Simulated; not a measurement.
# Neighbours in CaO, shell by shell

CaO in the cubic space group Fm3̄m, a = 4.831 Å. Cell and atoms were relaxed with PBE.

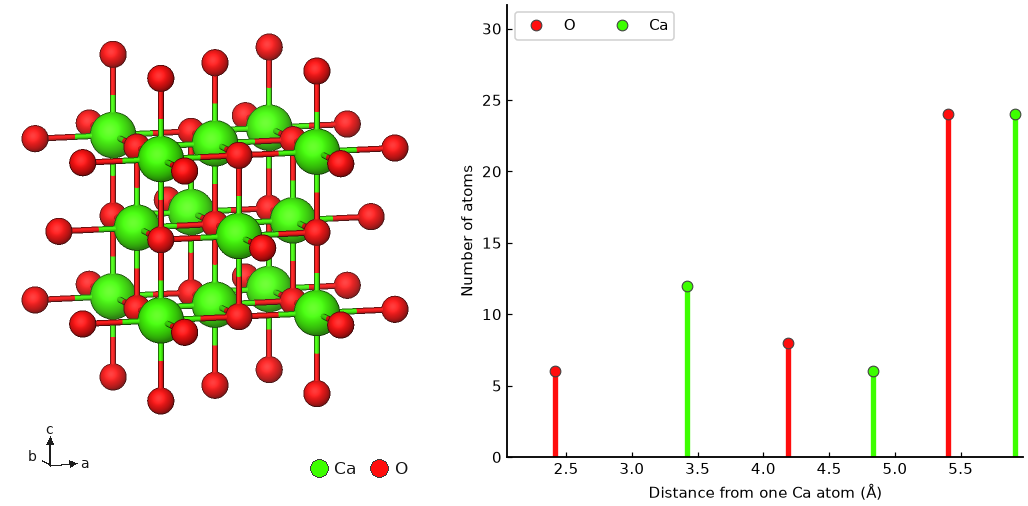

Counting outward from one Ca, the atoms come in shells: 6 O at 2.42 Å, 12 Ca at 3.42 Å, 8 O at 4.18 Å and 6 Ca at 4.83 Å. These are the distances at which a pair distribution function of the crystal peaks. The nearest other Ca atoms lie 3.42 Å away, 1.41 times as far as the first shell.

| distance (Å) | element | atoms |
| --- | --- | --- |
| 2.415 | O | 6 |
| 3.416 | Ca | 12 |
| 4.184 | O | 8 |
| 4.831 | Ca | 6 |
| 5.401 | O | 24 |
| 5.916 | Ca | 24 |

The run (cell relaxation, PBE, CaO, 2 atoms, k-mesh 10×10×10, cutoff 420 eV) took 2.4 s on 1 × NVIDIA GB200 (shared by up to 2 runs) with 32 threads of Arm Neoverse V2, shared host.
